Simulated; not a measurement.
# CH5GaOSi: single points with varied inputs

Aim: run CH5GaOSi under a spread of inputs, and see what each costs and gives.

Computed with an electronic-structure code, Gaussian basis. Level: the settings change from run to run.

### Step 1. The molecule

The structure was relaxed beforehand with PBE0-D4 in a triple-zeta def2 set.

SMILES `O=[C]([SiH3])[GaH2]`, 9 atoms, charge 0, spin multiplicity 1.

Atoms are counted from 1 here; the program's logs count them from 0.

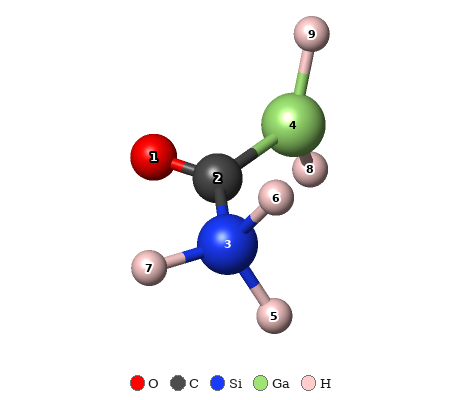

The structure; oxygen red, carbon dark grey, silicon blue, gallium green, hydrogen pink; atoms are numbered from 1 in the order of the file.

### Step 2. r2SCAN0/STO-3G

Options: the search for lower states set to full.

Contents of in.yaml:

```yaml
crystal:
  periodic: [false, false, false]
  atoms:
    - {symbol: O, position_ang: [1.324617, -1.080765, 0.439284]}
    - {symbol: C, position_ang: [0.406857, -0.334435, 0.136548]}
    - {symbol: Si, position_ang: [0.621469, 1.276237, -0.888549]}
    - {symbol: Ga, position_ang: [-1.127043, -1.313098, 0.996923]}
    - {symbol: H, position_ang: [-0.253785, 1.125973, -2.081365]}
    - {symbol: H, position_ang: [0.086116, 2.377446, -0.044554]}
    - {symbol: H, position_ang: [2.027778, 1.540728, -1.285778]}
    - {symbol: H, position_ang: [-1.740866, -2.510606, 0.198291]}
    - {symbol: H, position_ang: [-1.345133, -1.081480, 2.529189]}
basis:
  gaussian: {orbitals: STO-3G}
hamiltonian: {xc: {name: r2SCAN0}}
scf: {lower_state_search: full}
```

On the command line:

```
dft run in.yaml --threads 4 --pin off --events-out ev --progress --plain --max-ram 10444MiB
```

Log:

```text
Functional definition: r2SCAN0
  name "r2SCAN0"
  cite "Bursch, Neugebauer, Ehlert & Grimme, J. Chem. Phys. 156, 134105 (2022) doi:10.1063/5.0086040"
  cite "Furness, Kaplan, Ning, Perdew & Sun, J. Phys. Chem. Lett. 11, 8208 (2020) doi:10.1021/acs.jpclett.0c02405"
  cite "Furness, Kaplan, Ning, Perdew & Sun, J. Phys. Chem. Lett. 11, 9248 (2020) doi:10.1021/acs.jpclett.0c03077"
  parent r2scan
  parameter a = 0.25
  parameter k0 = 0.174
  parameter k1 = 0.065
  parameter a1 = 4.9479
  exchange = (1 - a)*r2scan_x(k0 = k0, k1 = k1, a1 = a1) + a*exact_x
  correlation = r2scan_c
484 factors; integrals over basis functions are off by at most 6.0e-5 eV
mean field evaluation 1: about -61670.6087 eV, gradient 5.3e2 eV
mean field evaluation 2: about -61670.6468 eV, gradient 5.3e2 eV
mean field evaluation 4: about -60577.1388 eV, gradient 2.6e2 eV
mean field evaluation 8: about -62667.9473 eV, gradient 2.6e1 eV
mean field evaluation 16: about -62671.4125 eV, gradient 3.7e-1 eV
mean field evaluation 32: about -62671.4166 eV, gradient 2.3e-4 eV
mean field evaluation 64: about -62262.4398 eV, gradient 4.2e2 eV
mean field evaluation 96: about -62461.2360 eV, gradient 3.3e2 eV
mean field evaluation 128: about -62639.7142 eV, gradient 9.8e1 eV
mean field -62671.41658616 eV, -2303.1320793294 hartree, gradient 1.8e-5 eV, S^2 0.000000; 8 other end points of the search recorded, 0 dependent functions left out
reference -62671.41659160 eV, -2303.1320795294 hartree; 32, 32 occupied and 10, 10 virtual orbitals, 484 factors
Total energy: -62671.41659160 eV, -2303.1320795294 hartree
```

Run time: 4.1 s. Hardware: 4 threads of Arm Neoverse V2, shared host.

### Step 3. B97/cc-pVTZ-DK

Options: coordinates scaled by 0.92, relativity set to none, the search for lower states set to off.

Contents of in.yaml:

```yaml
crystal:
  periodic: [false, false, false]
  atoms:
    - {symbol: O, position_ang: [1.218648, -0.994304, 0.404141]}
    - {symbol: C, position_ang: [0.374309, -0.307680, 0.125625]}
    - {symbol: Si, position_ang: [0.571751, 1.174138, -0.817465]}
    - {symbol: Ga, position_ang: [-1.036879, -1.208051, 0.917169]}
    - {symbol: H, position_ang: [-0.233482, 1.035895, -1.914856]}
    - {symbol: H, position_ang: [0.079227, 2.187250, -0.040989]}
    - {symbol: H, position_ang: [1.865555, 1.417470, -1.182916]}
    - {symbol: H, position_ang: [-1.601597, -2.309757, 0.182428]}
    - {symbol: H, position_ang: [-1.237523, -0.994962, 2.326854]}
basis:
  gaussian: {orbitals: cc-pVTZ-DK}
hamiltonian: {xc: {name: B97}, pseudopotentials: {relativity: none}}
scf: {lower_state_search: off}
```

Launched as before.

Log:

```text
Functional definition: B97
  name "B97"
  cite "Becke, J. Chem. Phys. 107, 8554 (1997) doi:10.1063/1.475007"
  parameter cx = 0.1943
  parameter cx0 = 0.8094
  parameter cx1 = 0.5073
  parameter cx2 = 0.7481
  parameter css0 = 0.1737
  parameter css1 = 2.3487
  parameter css2 = -2.4868
  parameter cos0 = 0.9454
  parameter cos1 = 0.7471
  parameter cos2 = -4.5961
  exchange = spin_sum(e_x_unif_s*poly(b97_u_x, cx0, cx1, cx2)) + cx*exact_x
  correlation = spin_sum(e_c_pw_same_spin*poly(b97_u_same, css0, css1, css2))
      + integral(e_c_pw_opposite_spin*poly(b97_u_opposite, cos0, cos1, cos2))
these checks for a lower state are left out or cut short: stability, starts, cluster_reference, orbital_swaps, neighbouring_geometries, increment
1321 factors; their error is unknown
mean field evaluation 1: about -63108.5728 eV, gradient 5.3e1 eV
mean field evaluation 2: about -63085.6550 eV, gradient 1.1e2 eV
mean field evaluation 4: about -63113.5287 eV, gradient 9.0e0 eV
mean field evaluation 8: about -63113.6822 eV, gradient 2.1e-1 eV
mean field evaluation 16: about -63113.8682 eV, gradient 7.2e-5 eV
mean field -63113.86817388 eV, -2319.3918752738 hartree, gradient 2.7e-6 eV, S^2 0.000000; 0 other end points of the search recorded, 0 dependent functions left out
reference -63113.86820512 eV, -2319.3918764219 hartree; 32, 32 occupied and 175, 175 virtual orbitals, 1321 factors
WARN: the results are in doubt because the basis set is contracted for relativity, which is off
Total energy: -63113.86820512 eV, -2319.3918764219 hartree
In doubt: the basis set is contracted for relativity, which is off
Checks for a lower state left out: stability, starts, cluster_reference, orbital_swaps, neighbouring_geometries, increment
```

Wall time 2.5 s (4 threads of Arm Neoverse V2, shared host); peak memory 0.41 GiB.

### Step 4. HSE06/def2-SVP

This run has density fitting with def2-universal-jkfit.

Contents of in.yaml:

```yaml
crystal:
  periodic: [false, false, false]
  atoms:
    - {symbol: O, position_ang: [1.324617, -1.080765, 0.439284]}
    - {symbol: C, position_ang: [0.406857, -0.334435, 0.136548]}
    - {symbol: Si, position_ang: [0.621469, 1.276237, -0.888549]}
    - {symbol: Ga, position_ang: [-1.127043, -1.313098, 0.996923]}
    - {symbol: H, position_ang: [-0.253785, 1.125973, -2.081365]}
    - {symbol: H, position_ang: [0.086116, 2.377446, -0.044554]}
    - {symbol: H, position_ang: [2.027778, 1.540728, -1.285778]}
    - {symbol: H, position_ang: [-1.740866, -2.510606, 0.198291]}
    - {symbol: H, position_ang: [-1.345133, -1.081480, 2.529189]}
basis:
  gaussian: {orbitals: def2-SVP, fitting: {mean_field: def2-universal-jkfit}}
hamiltonian: {xc: {name: HSE06}}
```

The command is unchanged.

Log:

```text
Functional definition: HSE06
  name "HSE06"
  cite "Heyd, Scuseria & Ernzerhof, J. Chem. Phys. 118, 8207 (2003) doi:10.1063/1.1564060"
  cite "Krukau, Vydrov, Izmaylov & Scuseria, J. Chem. Phys. 125, 224106 (2006) doi:10.1063/1.2404663"
  cite "Heyd & Scuseria, J. Chem. Phys. 120, 7274 (2004) doi:10.1063/1.1668634"
  cite "Ernzerhof & Perdew, J. Chem. Phys. 109, 3313 (1998) doi:10.1063/1.476928"
  cite "Perdew, Burke & Ernzerhof, Phys. Rev. Lett. 77, 3865 (1996) doi:10.1103/PhysRevLett.77.3865"
  parent pbe
  parameter a = 0.25
  parameter omega = 0.11/bohr
  # The whole range is PBE's own exchange, as in plane waves. The composition of these papers is wPBEh.
  exchange = pbe_x - a*pbe_x_sr(omega) + a*exact_x_sr(omega)
  correlation = pbe_c
636 factors; integrals over basis functions are off by at most 3.7e-1 eV
636 factors; integrals over basis functions are off by at most 1.8e-7 eV
mean field evaluation 1: about -63390.3658 eV, gradient 4.1e1 eV
mean field evaluation 2: about -63364.3262 eV, gradient 1.1e2 eV
mean field evaluation 4: about -63393.5135 eV, gradient 8.7e0 eV
mean field evaluation 8: about -63393.6500 eV, gradient 1.5e-1 eV
mean field -63393.65006426 eV, -2329.6736701022 hartree, gradient 6.4e-5 eV, S^2 0.000000; 0 other end points of the search recorded, 0 dependent functions left out
reference -63393.65010646 eV, -2329.6736716532 hartree; 32, 32 occupied and 71, 71 virtual orbitals, 636 factors
Total energy: -63393.65010646 eV, -2329.6736716532 hartree
```

Wall time 0.95 s (4 threads of Arm Neoverse V2, shared host); peak memory 0.25 GiB.

### Step 5. B97M-V/cc-pVDZ

Edit in.yaml of step 4 so:

```diff
@@ -13,3 +13,4 @@
 basis:
-  gaussian: {orbitals: def2-SVP, fitting: {mean_field: def2-universal-jkfit}}
-hamiltonian: {xc: {name: HSE06}}
+  gaussian: {orbitals: cc-pVDZ}
+hamiltonian: {xc: {name: B97M-V}}
+output: {forces: true}
```

Launched as before.

Log:

```text
Functional definition: B97M-V
  name "B97M-V"
  cite "Mardirossian & Head-Gordon, J. Chem. Phys. 142, 074111 (2015) doi:10.1063/1.4907719"
  cite "Becke, J. Chem. Phys. 107, 8554 (1997) doi:10.1063/1.475007"
  cite "Vydrov & Van Voorhis, J. Chem. Phys. 133, 244103 (2010) doi:10.1063/1.3521275"
  # Of w^i u^j: cxij and so on, Table III.
  parameter cx00 = 1.000
  parameter cx01 = 1.308
  parameter cx02 = 1.901
  parameter cx10 = 0.416
  parameter cx11 = 3.070
  parameter css00 = 1.000
  parameter css02 = -1.855
  parameter css10 = -5.668
  parameter css32 = -20.497
  parameter css42 = -20.364
  parameter cos00 = 1.000
  parameter cos01 = 1.573
  parameter cos03 = -6.298
  parameter cos10 = 2.535
  parameter cos32 = -6.427
  parameter b = 6.0
  parameter c = 0.01
  gx(w, u) = cx00 + cx01*u + cx02*u^2 + (cx10 + cx11*u)*w
  gss(w, u) = css00 + css02*u^2 + css10*w + (css32*w^3 + css42*w^4)*u^2
  gos(w, u) = cos00 + cos01*u + cos03*u^3 + cos10*w + cos32*w^3*u^2
  exchange = spin_sum(e_x_unif_s*gx(b97_w, b97_u_x))
  correlation = spin_sum(e_c_pw_mod_same_spin*gss(b97_w, b97_u_same))
      + integral(e_c_pw_mod_opposite_spin*gos(b97_w_opposite, b97_u_opposite)) + vv10(b, c)
1221 factors; their error is unknown
mean field evaluation 1: about -63402.1887 eV, gradient 3.9e1 eV
mean field evaluation 2: about -63365.1024 eV, gradient 1.2e2 eV
mean field evaluation 4: about -63405.6195 eV, gradient 1.1e1 eV
mean field evaluation 8: about -63405.9382 eV, gradient 1.4e-1 eV
mean field evaluation 16: about -63405.9037 eV, gradient 3.6e-5 eV
mean field -63405.90370639 eV, -2330.1239831447 hartree, gradient 3.6e-5 eV, S^2 0.000000; 0 other end points of the search recorded, 0 dependent functions left out
the calculation of the forces begins
reference -63405.90377374 eV, -2330.1239856199 hartree; 32, 32 occupied and 66, 66 virtual orbitals, 1221 factors
Total energy: -63405.90377374 eV, -2330.1239856199 hartree
Atom 0 at     1.324617    -1.080765     0.439284 Å, force     0.250797    -0.341116     0.166429 eV/Å
Atom 1 at     0.406857    -0.334435     0.136548 Å, force    -0.314398     0.188368    -0.061016 eV/Å
Atom 2 at     0.621469     1.276237    -0.888549 Å, force     0.099243     0.026837    -0.032436 eV/Å
Atom 3 at    -1.127043    -1.313098     0.996923 Å, force    -0.063111     0.052134    -0.019634 eV/Å
Atom 4 at    -0.253785     1.125973    -2.081365 Å, force    -0.117998    -0.005584    -0.151100 eV/Å
Atom 5 at     0.086116     2.377446    -0.044554 Å, force    -0.076319     0.145788     0.096524 eV/Å
Atom 6 at     2.027778     1.540728    -1.285778 Å, force     0.179393     0.064570    -0.069828 eV/Å
Atom 7 at    -1.740866    -2.510606     0.198291 Å, force     0.009665    -0.106702    -0.030558 eV/Å
Atom 8 at    -1.345133    -1.081480     2.529189 Å, force     0.032728    -0.024295     0.101619 eV/Å
Dipole moment:    -0.196556     0.278858    -0.137856 e Å
```

Run time: 4.3 s. Hardware: 4 threads of Arm Neoverse V2, shared host.

Largest force 0.455 eV/Å, dipole 1.77 D.

### Step 6. PBE0-DH/cc-pVTZ

This run has atoms shaken by 0.03 Å, the search for lower states set to off.

Contents of in.yaml:

```yaml
crystal:
  periodic: [false, false, false]
  atoms:
    - {symbol: O, position_ang: [1.315251, -1.070473, 0.490487]}
    - {symbol: C, position_ang: [0.448697, -0.253310, 0.095957]}
    - {symbol: Si, position_ang: [0.684643, 1.305848, -0.848953]}
    - {symbol: Ga, position_ang: [-1.144825, -1.324400, 1.004410]}
    - {symbol: H, position_ang: [-0.273513, 1.164666, -2.112238]}
    - {symbol: H, position_ang: [0.071597, 2.391923, -0.068761]}
    - {symbol: H, position_ang: [2.084961, 1.559935, -1.298447]}
    - {symbol: H, position_ang: [-1.707606, -2.462631, 0.180871]}
    - {symbol: H, position_ang: [-1.328708, -1.070598, 2.508064]}
basis:
  gaussian: {orbitals: cc-pVTZ}
hamiltonian: {xc: {name: PBE0-DH}}
scf: {lower_state_search: off}
output: {forces: true}
```

The command is unchanged.

Log:

```text
Functional definition: PBE0-DH
  name "PBE0-DH"
  cite "Brémond & Adamo, J. Chem. Phys. 135, 024106 (2011) doi:10.1063/1.3604569"
  cite "Perdew, Burke & Ernzerhof, Phys. Rev. Lett. 77, 3865 (1996) doi:10.1103/PhysRevLett.77.3865"
  parameter a = 1/2
  parameter c = 1/8
  exchange = (1 - a)*pbe_x + a*exact_x
  correlation = (1 - c)*pbe_c + c*(mp2_os + mp2_ss)
these checks for a lower state are left out or cut short: starts, cluster_reference, orbital_swaps, neighbouring_geometries, increment
1225 factors; integrals over basis functions are off by at most 1.5e-3 eV
mean field evaluation 1: about -63397.9470 eV, gradient 3.8e1 eV
mean field evaluation 2: about -63398.0320 eV, gradient 3.8e1 eV
mean field evaluation 4: about -63400.8052 eV, gradient 7.6e0 eV
mean field evaluation 8: about -63400.9297 eV, gradient 4.0e-1 eV
mean field evaluation 16: about -63400.9306 eV, gradient 3.3e-4 eV
mean field -63400.93060488 eV, -2329.9412250351 hartree, gradient 5.6e-6 eV, S^2 0.000000; 0 other end points of the search recorded, 0 dependent functions left out
16 core orbitals not correlated: weight in the atoms' cores, before any rotation towards them, 1.000 or more for the frozen orbitals, at most 0.000 for the correlated occupied ones
reference -63400.93063016 eV, -2329.9412259641 hartree; 16, 16 occupied and 175, 175 virtual orbitals, 1225 factors
second order -23.46626837 eV of doubles, -0.00000000 eV of singles
the calculation of the forces begins
Total energy: -63403.86391371 eV, -2330.0490221462 hartree
Atom 0 at     1.315251    -1.070473     0.490487 Å, force    -1.322381     1.491665    -0.854242 eV/Å
Atom 1 at     0.448697    -0.253310     0.095957 Å, force     0.001249    -3.132935     2.230096 eV/Å
Atom 2 at     0.684643     1.305848    -0.848953 Å, force    -0.648232     0.630123    -2.273561 eV/Å
Atom 3 at    -1.144825    -1.324400     1.004410 Å, force     1.275033     1.192407    -0.590575 eV/Å
Atom 4 at    -0.273513     1.164666    -2.112238 Å, force     0.992783     0.037547     1.166606 eV/Å
Atom 5 at     0.071597     2.391923    -0.068761 Å, force     0.113355     0.157163     0.263083 eV/Å
Atom 6 at     2.084961     1.559935    -1.298447 Å, force    -0.167072     0.090295     0.136360 eV/Å
Atom 7 at    -1.707606    -2.462631     0.180871 Å, force    -0.229249    -0.519304    -0.343930 eV/Å
Atom 8 at    -1.328708    -1.070598     2.508064 Å, force    -0.015486     0.053040     0.266164 eV/Å
Dipole moment:    -0.266644     0.279007    -0.078555 e Å
Checks for a lower state left out: starts, cluster_reference, orbital_swaps, neighbouring_geometries, increment
```

It took 10 s on 4 threads of Arm Neoverse V2, shared host; peak memory 0.66 GiB.

Largest force 3.846 eV/Å, dipole 1.89 D.

[end of part 1 of 2]
